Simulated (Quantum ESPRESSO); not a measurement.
## MnNi3: energy over the lowest, no spin polarisation against volume, fitted and tested on a withheld row

System: MnNi3, 1 Mn and 3 Ni in the cell, space group Pm-3m. From the study “How volume moves the moments of MnNi3”.

Method: PBE; plane waves with GBRV 1.5 PBE potentials (Quantum ESPRESSO 7.5). Settings shared by all rows: cutoff 544.23 eV, 8×8×8 k-mesh, fermi-dirac occupations, smearing width 0.05 eV.

The table, with one value held back:

| volume (factor) | energy over the lowest, no spin polarisation (meV an atom) |
| --- | --- |
| 0.92 | 255.9 |
| 0.96 | 261.3 |
| 1 | ? |
| 1.04 | 337.1 |
| 1.08 | 397.7 |

What energy over the lowest, no spin polarisation should the row at volume = 1 factor hold? Fit a suitable law to the other rows.

**Law.** Energy against volume follows the Birch–Murnaghan form, which is a polynomial in the Eulerian strain: second order (which fixes B′ at 4), a parabola in t = (V/1)^(−2/3) − 1. In symbols, E = c0 + c1 t + c2 t², with energy over the lowest, no spin polarisation in meV an atom.

**Fit.** Least squares on 4 rows gives c0 = 290.094, c1 = -1430.49 and c2 = 14507.3.

| volume (factor) | t | computed | fit | computed − fit |
| --- | --- | --- | --- | --- |
| 0.92 | 0.057162 | 255.9 | 255.73 | 0.17 |
| 0.96 | 0.027588 | 261.3 | 261.67 | -0.37 |
| 1.04 | -0.025808 | 337.1 | 336.68 | 0.42 |
| 1.08 | -0.050013 | 397.7 | 397.93 | -0.23 |

The slope vanishes at t = 0.0493, so the minimum lies at V = 1 × (1 + t)^(−3/2) = 0.9304. That is the minimum of this magnetic state alone.

**Prediction.** At volume = 1 factor, t = 0, so the law predicts 290.09 meV an atom. The computed value is 290.1 meV an atom, within one unit of its last digit of the prediction. The row lies between fitted rows, so this is an interpolation.

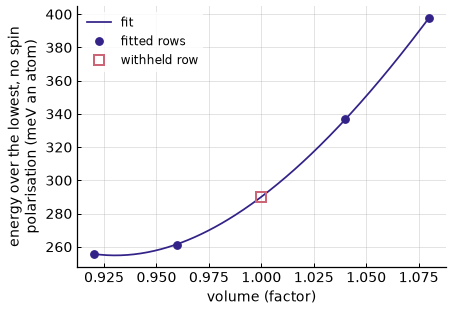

The rows, the fitted law and the withheld row.

Measured cost of this study's runs, whether or not they are used above (Quantum ESPRESSO's pw.x, SCF, MnNi3, 4 atoms, k-mesh 8×8×8, cutoff 544.2 eV), all on 2 MPI ranks of Intel Xeon Platinum 8375C at 2.90GHz (Ice Lake), shared host:

| level | runs | wall time |
| --- | --- | --- |
| PBE, spin-polarised | 10 | 48 s to 3.5 min each |
| PBE | 5 | 22 to 31 s each |

[Hosts, paths, dates, database ids (printed as entryN), source tags and the programs' standing remarks are cut or masked in the printed files.]

[Where a cell is said to come from a database of computed structures, the database is the Materials Project.]
